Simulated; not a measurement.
# CaAsPt: relaxation and properties, part 2 of 3

The task, for CaAsPt: relax cell and atoms and see whether it has a gap, which orbitals make up the states near it and how charge is shared.

DFT LDA, scalar-relativistic, plane waves, PAW. Earlier steps stand in the parts before.

## Step 3: The relaxation

File input.yaml:

```yaml
crystal:
  lattice:
    - [-2.0954585047, 2.0954585047, 22.0194127163]
    - [2.0954585047, -2.0954585047, 22.0194127163]
    - [2.0954585047, 2.0954585047, -22.0194127163]
  atoms:
    - { symbol: Ca, position: [0.50048558, 0.00048558, 0.5] }
    - { symbol: Ca, position: [0.75048558, 0.75048558, 0.0] }
    - { symbol: Ca, position: [0.33420631, 0.83420631, 0.5] }
    - { symbol: Ca, position: [0.58420631, 0.58420631, 0.0] }
    - { symbol: Ca, position: [0.66716147, 0.16716147, 0.5] }
    - { symbol: Ca, position: [0.91716147, 0.91716147, 0.0] }
    - { symbol: As, position: [0.80637846, 0.30637845, 0.5] }
    - { symbol: As, position: [0.22286489, 0.22286489, 0.0] }
    - { symbol: As, position: [0.97286489, 0.47286489, 0.5] }
    - { symbol: As, position: [0.05637845, 0.05637845, 0.0] }
    - { symbol: As, position: [0.38992902, 0.38992902, 0.0] }
    - { symbol: As, position: [0.13992902, 0.63992902, 0.5] }
    - { symbol: Pt, position: [0.11174729, 0.11174729, 0.0] }
    - { symbol: Pt, position: [0.86174729, 0.36174729, 0.5] }
    - { symbol: Pt, position: [0.02790025, 0.52790026, 0.5] }
    - { symbol: Pt, position: [0.44533222, 0.44533222, 0.0] }
    - { symbol: Pt, position: [0.19533222, 0.69533222, 0.5] }
    - { symbol: Pt, position: [0.27790026, 0.27790026, 0.0] }
basis:
  ecutwfc: 420
kpoints:
  mp_grid: { grid: [12, 12, 12] }
hamiltonian:
  xc: lda
scf:
  occupations: { method: gaussian, width: 0.1 }
output:
  forces: true
  stress: true
  eigenvalues: true
  write_density: true
  write_potential: true
  elf: true
  volumetric_format: npy
relax:
  adjacent_minimum: "off"
  f_tol: 0.005
  max_steps: 80
  cell: { stress_tol: 0.05 }
```

Started as:

```
dft run input.yaml --threads 8 --pin off --max-ram 22528MiB --backend cpu --events-out ev --progress --plain --runs-dir out
```

Standard output:

```text
Warning: RAYON_NUM_THREADS=8 ignored (pool sized by the plan → 8); use --threads N
basis.fft_grid_basis auto: the FFT boxes are laid along the combinations [[1, -1, 0], [0, 1, 0], [1, 0, 1]] of the cell's own vectors, 5.927, 22.218 and 4.191 Å long. The dense box has 40×150×30 points. Along the cell's own vectors, as sized, it would have 150×150×150, 18.75 times as many. Of the 8 symmetry operations that the crystal satisfies within crystal.symmetry.tolerance (time reversal apart; of a slab, those that keep its plane) the dense box along the cell's own vectors carries 8, and the one as laid loses 7 of those. basis.fft_grid_basis: typed keeps the cell's own vectors: state it where this run's energies or levels are differenced outside the engine with another run's, or held beside a run that keeps those vectors. Those combinations have planes normal to reciprocal vector 3, as the cell's own vectors have. Each planar average written beside output.write_density, output.write_potential has a row for each plane of the box: 30. The volumetric files lie along those combinations, not along the cell's own vectors: a cube or XSF file states them, and fields.json those of NumPy files.
Engine: dft, x86_64-unknown-linux-gnu
Pseudopotentials: kind: paw
Pseudopotential: Ca, paw, valence charge 10, recommended cutoff 420 eV (normal), Ca.paw
Pseudopotential: As, paw, valence charge 15, recommended cutoff 420 eV (normal), As.paw
Pseudopotential: Pt, paw, valence charge 18, recommended cutoff 420 eV (normal), Pt.paw
Functional definition: SPW92
  exchange = slater_x
  correlation = pw_c
Crystal: 18 atoms, lattice volume = 386.744 Å³
Basis set: ecut = 420 eV, 7501 PW (Γ), FFT grids on a1−a2, a2, a1+a3
Bands: 155, of which v1, the nominal top of the filled ones, is band 129 counted from 1 (128 counted from 0)
Symmetry: 8 space group operations
Space group: I41md (ITA 109), of the structure as read, at distance tolerance 7.3e-5 Å
k-points: 163 of 1728 (time reversal used)
Non-local potential: Ca, projectors of the file, l = 0: 3, l = 1: 2, l = 2: 2
Non-local potential: As, projectors of the file, l = 0: 2, l = 1: 2, l = 2: 3, l = 3: 1
Non-local potential: Pt, projectors of the file, l = 0: 3, l = 1: 2, l = 2: 2, l = 3: 1
PAW form: soft (Blöchl's): semilocal exchange-correlation on the pseudo side does not see the compensation charge
PAW frozen core: Ca, regenerated for the run's functional, and the local potential with it (the file was generated under x = pbe(κ = 0.804, μ = 0.2195149727645171), c = pbe(β = 0.06672455060314922))
PAW frozen core: As, regenerated for the run's functional, and the local potential with it (the file was generated under x = pbe(κ = 0.804, μ = 0.2195149727645171), c = pbe(β = 0.06672455060314922))
PAW frozen core: Pt, regenerated for the run's functional, and the local potential with it (the file was generated under x = pbe(κ = 0.804, μ = 0.2195149727645171), c = pbe(β = 0.06672455060314922))
PAW one-centre angular grid: Ca, 110 points (default); XC on 64 Gauss nodes
PAW one-centre angular grid: As, 590 points (default); XC on 64 Gauss nodes
PAW one-centre angular grid: Pt, 590 points (default); XC on 64 Gauss nodes
Initial density: superposition of atomic densities (neutral atoms: chi_scale 0, normalization atom), corrected by the library's trained network
Initial wavefunctions: pseudopotential atomic-orbital guess
Functional: x = slater, c = lda
SCF iter   1: F=—  HF=-112766.137620 eV  |F-HF|=—  |Δ(HF+E_count)|=         —  Δρ=5.47e-3  dr2=8.07e-2  ethr=1.77e-3  ⟨swp⟩=8.1  Hψ=105035  notcnv=0  defer=1012
preconditioner: auto → Kerker (q_TF=auto, 2.550 Å⁻¹)  [metal: Δε(μ)=0.000 eV  Ē_g=11.727 eV  σ=0.100 eV  W_gap=0.00  n_scr=108 (ndim 8)  ℏωp=22.2 eV  f_vac=0.000  D(μ)=6.76/eV (n_scr^D=36)]
SCF iter   2: F=—  HF=-112766.126848 eV  |F-HF|=—  |Δ(HF+E_count)|=   1.08e-2  Δρ=2.96e-3  dr2=2.07e-2  ethr=3.13e-5  ⟨swp⟩=2.3  Hψ=37677  notcnv=0  defer=1093
SCF iter   3: F=—  HF=-112766.123721 eV  |F-HF|=—  |Δ(HF+E_count)|=   3.13e-3  Δρ=9.62e-4  dr2=5.29e-3  ethr=8.03e-6  ⟨swp⟩=2.0  Hψ=30430  notcnv=0  defer=1093
SCF iter   4: F=—  HF=-112766.123151 eV  |F-HF|=—  |Δ(HF+E_count)|=   5.70e-4  Δρ=2.72e-4  dr2=8.74e-4  ethr=2.05e-6  ⟨swp⟩=2.0  Hψ=26625  notcnv=0  defer=1093
SCF iter   5: F=—  HF=-112766.123079 eV  |F-HF|=—  |Δ(HF+E_count)|=   7.14e-5  Δρ=1.03e-4  dr2=2.17e-4  ethr=3.39e-7  ⟨swp⟩=2.0  Hψ=27178  notcnv=0  defer=1093
SCF iter   6: F=—  HF=-112766.123043 eV  |F-HF|=—  |Δ(HF+E_count)|=   3.60e-5  Δρ=6.97e-5  dr2=3.96e-5  ethr=8.40e-8  ⟨swp⟩=2.0  Hψ=32246  notcnv=0  defer=1093
SCF iter   7: F=—  HF=-112766.122732 eV  |F-HF|=—  |Δ(HF+E_count)|=   3.11e-4  Δρ=2.91e-5  dr2=1.12e-5  ethr=1.54e-8  ⟨swp⟩=2.2  Hψ=39965  notcnv=0  defer=1093
SCF iter   8: F=—  HF=-112766.122731 eV  |F-HF|=—  |Δ(HF+E_count)|=   1.03e-6  Δρ=7.62e-6  dr2=4.95e-7  ethr=4.36e-9  ⟨swp⟩=2.0  Hψ=24801  notcnv=0  defer=1093
SCF iter   9: F=—  HF=-112766.122731 eV  |F-HF|=—  |Δ(HF+E_count)|=   5.74e-8  Δρ=4.06e-6  dr2=2.42e-7  ethr=3.88e-11  ⟨swp⟩=15.2  Hψ=189660  notcnv=0
SCF iter  10: F=-112766.122731 eV  HF=-112766.122731 eV  |F-HF|=1.33e-8  |Δ(HF+E_count)|=   6.01e-8  Δρ=1.35e-6  dr2=1.91e-8  ethr=3.88e-11  ⟨swp⟩=5.0  Hψ=138080  notcnv=0
SCF 1 converged in 10 iterations: F = -112766.122731 eV  dr2 = 1.91e-8
relax step   1: F+E_penalty+E_count = -112766.12273055 eV  Δ(F+E_penalty+E_count) = +0.000e0 eV  max|allowed force component| = 3.608e-2 eV/Å  Δτ_max = 0.0000 Å  P = -4.549 GPa  Ω = 386.744 Å³  (10 SCF iters, dr2 threshold 1.00e-7 eV, accepted)
[... 16 lines left out ...]
relax step   2: F+E_penalty+E_count = -112766.34478115 eV  Δ(F+E_penalty+E_count) = -2.221e-1 eV  max|allowed force component| = 4.494e-2 eV/Å  Δτ_max = 0.0055 Å  P = +2.362 GPa  Ω = 360.185 Å³  energy of the carried Pulay correction = +3.909e-3 eV  (8 SCF iters, dr2 threshold 1.80e-6 eV, accepted)
[... 13 lines left out ...]
relax step   3: F+E_penalty+E_count = -112766.39833973 eV  Δ(F+E_penalty+E_count) = -5.356e-2 eV  max|allowed force component| = 1.133e-2 eV/Å  Δτ_max = 0.0026 Å  P = -0.197 GPa  Ω = 368.653 Å³  energy of the carried Pulay correction = +2.633e-3 eV  (7 SCF iters, dr2 threshold 1.80e-6 eV, accepted)
[... 12 lines left out ...]
relax step   4: F+E_penalty+E_count = -112766.39903215 eV  Δ(F+E_penalty+E_count) = -6.924e-4 eV  max|allowed force component| = 3.662e-3 eV/Å  Δτ_max = 0.0025 Å  P = -0.005 GPa  Ω = 367.788 Å³  energy of the carried Pulay correction = +2.762e-3 eV  (7 SCF iters, dr2 threshold 1.00e-7 eV, accepted)
[... 12 lines left out ...]
relax step   5: F+E_penalty+E_count = -112766.39637106 eV  Δ(F+E_penalty+E_count) = +2.661e-3 eV  max|allowed force component| = 3.659e-3 eV/Å  Δτ_max = 0.0000 Å  P = -0.005 GPa  Ω = 367.788 Å³  stress off target by 2.63e-2 GPa  SCF on the basis re-selected at this cell (its energy is not comparable with the rows above)  (7 SCF iters)
basis re-selected at this cell: Δ(F+E_penalty+E_count) = +2.661e-3 eV, ΔP = -0.000 GPa vs the last step (what re-selecting the basis moved, of the pressure what is left beyond the Pulay correction that the steps carried, after the strain that the cell walked since its last selection, with what the two solves' SCF thresholds leave and, on support functions, any second-order correction that the steps lacked; it is no measure of the basis error at this ecutwfc). This SCF's stress stands 2.63e-2 GPa from its target on what of the cell is left free (relax.cell.stress_tol is 5.00e-2 GPa) and its largest allowed force component is 3.66e-3 eV/Å (relax.f_tol is 5.00e-3 eV/Å): within both
SCF converged after 7 iterations
Free energy (F): -112766.396371 eV
Harris-Foulkes:  -112766.396371 eV  (|F-HF|=0.00e0)
Internal energy: -112766.364466 eV  (E = F + TS)
E sigma→0 (E₀):  -112766.380419 eV
Entropy (-TS):   -0.031905 eV (-1.773 meV/atom)
Fermi energy:    12.650450 eV
--- Per-component energies (eV) ---
  E_band       = -3642.978178
  E_kinetic    = 6152.932139
  E_local      = -28245.549731  (includes V_loc(G=0)·N_el)
  E_nonlocal   = -2341.573219
  E_hartree    = 12476.981498
  E_xc         = -2862.400161
  E_vxc        = -3333.844892  (∫ρ·V_xc dr)
  E_paw        = -70499.559764  (= ΣΔE_a)
  E_vpaw       = -828.906531  (= ΣTr[D̂ρ^β])
  E_aug_tail   = 0.001122  (compensation charges beyond the density's cutoff)
  E_ewald      = -27464.129941
  E_core_change = 16.933592  (= ΣΔE_core)
  E_smearing   = -0.031905  (= −TS)
  E_closure    = -0.000000  (closes the sum)
  Σ components = -112766.396371   (vs F -112766.396371, Δ=0.00e0)
--- Forces (eV/Å), atoms counted from 1 ---
  atom   1  Ca     0.00000000     0.00000000    -0.00138073
  atom   2  Ca    -0.00000000    -0.00000000    -0.00138073
  atom   3  Ca    -0.00000000    -0.00000000     0.00059668
  atom   4  Ca     0.00000000    -0.00000000     0.00059668
  atom   5  Ca     0.00000000     0.00000000    -0.00109468
  atom   6  Ca    -0.00000000     0.00000000    -0.00109468
  atom   7  As    -0.00000000     0.00000000    -0.00316346
  atom   8  As     0.00000000    -0.00000000    -0.00047349
  atom   9  As    -0.00000000     0.00000000    -0.00047349
  atom  10  As     0.00000000     0.00000000    -0.00316346
  atom  11  As    -0.00000000    -0.00000000    -0.00194498
  atom  12  As     0.00000000    -0.00000000    -0.00194498
  atom  13  Pt    -0.00000000    -0.00000000     0.00273034
  atom  14  Pt     0.00000000     0.00000000     0.00273034
  atom  15  Pt    -0.00000000     0.00000000     0.00107196
  atom  16  Pt    -0.00000000     0.00000000     0.00365920
  atom  17  Pt     0.00000000    -0.00000000     0.00365920
  atom  18  Pt     0.00000000    -0.00000000     0.00107196
  max |Σ_I F_I| component: 1.68e-6 eV/Å
--- Stress (GPa, compression-positive) ---
        0.005494      -0.000000      -0.000000
       -0.000000       0.005494      -0.000000
       -0.000000      -0.000000      -0.026344
  P = ⅓ Tr σ = -0.0051 GPa (-0.051 kbar)
--- Band table (eV; the first three rows and the last of 163) ---
  k-point 0: bands = ["-85.8370", "-85.8370", "-85.8102", "-85.8102", "-85.7371", "-85.7371", "-40.1160", "-40.1160", "-40.0913", "-40.0913", "-40.0821", "-40.0821", "-40.0763", "-40.0763", "-40.0045", "-40.0045", "-39.9889", "-39.9889", "-39.7864", "-39.7864", "-39.7594", "-39.7594", "-39.7061", "-39.7061", "-27.5607", "-27.5607", "-27.5318", "-27.5318", "-27.5118", "-27.5117", "-23.0541", "-23.0541", "-23.0535", "-23.0535", "-23.0437", "-23.0437", "-23.0372", "-23.0372", "-23.0368", "-23.0368", "-23.0065", "-23.0065", "-23.0063", "-23.0063", "-22.9840", "-22.9840", "-22.9825", "-22.9824", "-22.9823", "-22.9823", "-22.9817", "-22.9817", "-22.9813", "-22.9813", "-22.9628", "-22.9628", "-22.9614", "-22.9614", "-22.9583", "-22.9583", "-8.8922", "-8.8827", "-8.8534", "-8.8325", "-8.8265", "-8.8265", "-8.8250", "-8.8250", "-8.8078", "-8.8053", "-8.8053", "-8.8002", "-8.8002", "-8.7963", "-8.7796", "-8.7796", "-8.7784", "-8.7784", "0.1927", "0.3935", "0.4604", "0.9265", "0.9850", "1.2621", "6.4052", "6.4955", "6.5713", "6.7997", "6.9377", "7.0751", "7.2882", "7.2882", "7.5884", "7.5884", "8.1038", "8.1038", "8.8446", "8.8446", "8.8528", "8.8869", "8.9584", "9.0296", "9.1676", "9.1768", "9.2196", "9.2196", "9.3395", "9.5586", "9.5852", "9.6146", "9.6146", "9.6283", "9.6841", "9.7285", "9.7579", "10.0644", "10.1897", "11.2877", "11.2877", "11.7344", "11.7344", "11.8515", "12.0315", "12.4538", "12.4538", "12.5116", "12.5116", "13.3108", "13.3108", "13.3694", "13.8137", "13.8439", "13.8439", "14.4903", "14.5378", "14.6709", "14.7070", "14.7471", "15.3210", "15.4538", "15.5477", "16.2208", "16.2760", "16.7074", "16.8660", "16.9084", "16.9084", "16.9605", "16.9702", "17.0341", "17.0430", "17.0430", "17.1142", "17.1142", "17.1230"]
[... 3 lines left out ...]
--- Relaxed structure (4 steps of the walk, 4 accepted, 1 SCFs on fresh bases) ---
  F+E_penalty+E_count = -112766.39637106 eV   max|allowed force component| = 3.659e-3 eV/Å   (the final SCF, on the basis selected at the relaxed cell)
  cell:  # Å, volume = 367.7877 Å³
    - [-2.0527007337323115, 2.0527007337323115, 21.821565567465566]
    - [2.0527007337323115, -2.0527007337323115, 21.821565567465566]
    - [2.0527007337323115, 2.0527007337323115, -21.821565567465566]
  atoms:
    - { symbol: Ca, position: [0.5005471365991779, 0.0005471365991779101, 0.5] }
    - { symbol: Ca, position: [0.7505471365991779, 0.7505471365991779, -2.760866337393712e-17] }
    - { symbol: Ca, position: [0.3342124753544788, 0.8342124753544788, 0.5] }
    - { symbol: Ca, position: [0.584212475354479, 0.584212475354479, -2.157532608722641e-17] }
    - { symbol: Ca, position: [0.6671800223089485, 0.16718002230894846, 0.5] }
    - { symbol: Ca, position: [0.9171800223089488, 0.9171800223089488, -3.3853907006599104e-17] }
    - { symbol: As, position: [0.8064754669494916, 0.3064754669494915, 0.5] }
    - { symbol: As, position: [0.22296422920396722, 0.22296422920396722, -8.036197155093392e-18] }
    - { symbol: As, position: [0.9729642292039673, 0.4729642292039673, 0.5] }
    - { symbol: As, position: [0.05647546694949143, 0.05647546694949142, -1.88882388693851e-18] }
    - { symbol: As, position: [0.39007234264670343, 0.39007234264670343, -1.412140557032967e-17] }
    - { symbol: As, position: [0.14007234264670326, 0.6400723426467032, 0.5] }
    - { symbol: Pt, position: [0.11157820624907877, 0.11157820624907877, -4.46826062638642e-18] }
    - { symbol: Pt, position: [0.8615782062490789, 0.3615782062490788, 0.5] }
    - { symbol: Pt, position: [0.02779239615795379, 0.5277923961579538, 0.5] }
    - { symbol: Pt, position: [0.4451832145302007, 0.4451832145302007, -1.675469435174863e-17] }
    - { symbol: Pt, position: [0.1951832145302005, 0.6951832145302005, 0.5] }
    - { symbol: Pt, position: [0.27779239615795387, 0.27779239615795387, -1.0485241214586227e-17] }
```

Run time: 19 min. Hardware: 8 threads of AMD EPYC 7R13 (Zen 3), shared host; peak memory 7.1 GiB.

Step by step:

| step | energy from step 1 (eV/cell) | largest force component (eV/Å) | pressure (GPa) | volume (Å³) |
| --- | --- | --- | --- | --- |
| 1 | 0.0000 | 0.0361 | -4.55 | 386.74 |
| 2 | -0.2221 | 0.0449 | 2.36 | 360.18 |
| 3 | -0.2756 | 0.0113 | -0.20 | 368.65 |
| 4 | -0.2763 | 0.0037 | 0.00 | 367.79 |
| 5 | -0.2736 | 0.0037 | -0.01 | 367.79 |

Step 1 is the start. Step 5 repeats the geometry before it on a plane-wave basis chosen anew for that cell, so its energy need not be comparable with the rows above.

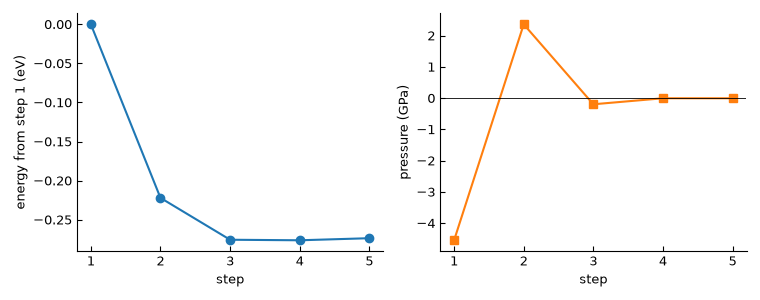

Energy and pressure along the relaxation.

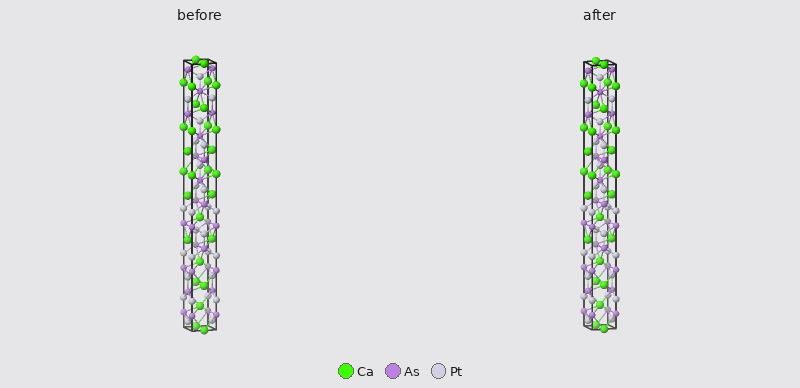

The structure before (left) and after (right) the relaxation, drawn at the same scale.

Lengths and angles in the start's conventional setting:

|  | before | after | change |
| --- | --- | --- | --- |
| a (Å) | 4.191 | 4.105 | -2.0 % |
| b (Å) | 4.191 | 4.105 | -2.0 % |
| c (Å) | 44.039 | 43.643 | -0.9 % |
| volume (Å³/atom) | 21.49 | 20.43 | -4.9 % |
| shortest distance (Å) | 2.421 | 2.384 | -1.5 % |
| space group (0.01 Å) | I4_1md | I4_1md | same |

Forces and stress were held to the start's 8 operations: a distortion of lower symmetry was not tested.

The maps below are laid out on this run's own conventional cell (a, b, c = 4.105, 4.105, 43.643 Å).

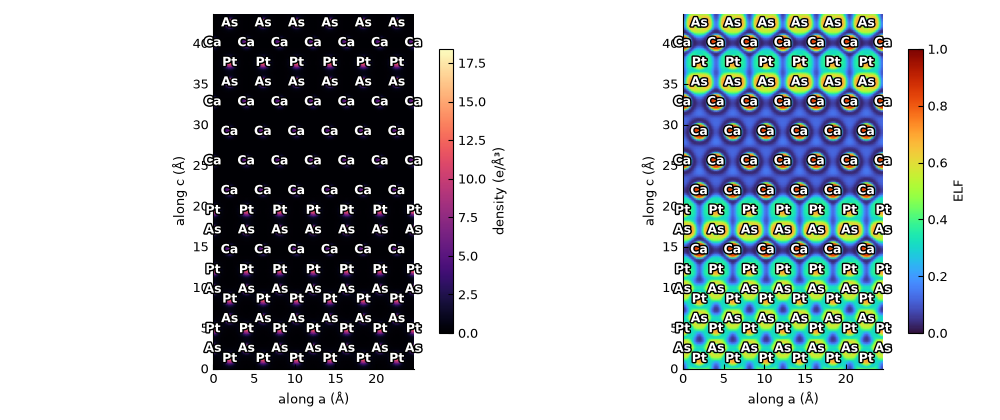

Density (left) and ELF (right) in a lattice plane of the grid's cell (edges 4.11 and 43.64 Å, at 0.000 of the third edge), which holds Ca and As and Pt. Only atoms in the plane are labelled; the density scale stops at 18.41 e/Å³. Both are smooth fields of the valence electrons: close to the nuclei they are not physical.

The highest ELF values outside the cores: 0.70 beside As, off the lines to its neighbours, 1.2 Å from As; 0.62 in the shell around As, 0.9 Å from As.

(Continued in part 3 of 3.)
